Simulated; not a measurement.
# BiTeBr: electron bands

A single layer of BiTeBr with a hexagonal cell, 3.6 Å from its lowest to its highest nuclei, a = 4.200 Å in the plane. The bands below were taken from a PBEsol calculation with spin–orbit coupling by the program (a plane-wave cutoff of 420 eV and 6 × 6 × 1 k-points). Zero is the top of the valence band.

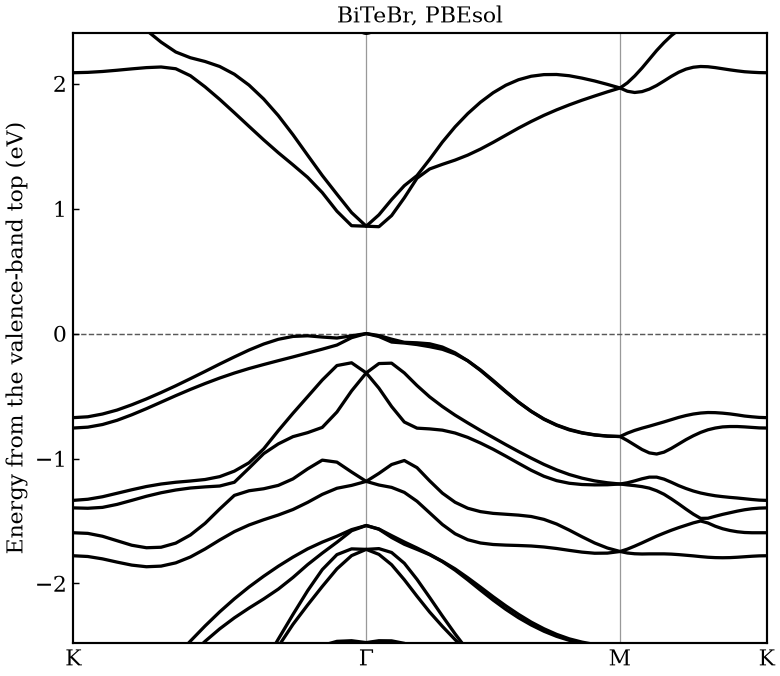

On the lines shown, the highest filled state is at Γ, the lowest empty one between Γ and M (about 5 % of the way from Γ). The gap is 0.85 eV, only 4 meV less than the smallest vertical one. PBEsol as a rule gives too small a gap, so the measured one is probably larger.

| point | highest filled (eV) | lowest empty (eV) | difference (eV) |
| --- | --- | --- | --- |
| K | −0.67 | 2.09 | 2.76 |
| Γ | 0.00 | 0.86 | 0.86 |
| M | −0.82 | 1.97 | 2.79 |

The run (SCF and bands, PBEsol, spin-orbit, BiTeBr, 3 atoms, k-mesh 6×6×1, cutoff 420 eV) took 53 s on 8 threads of Arm Neoverse V1, shared host.
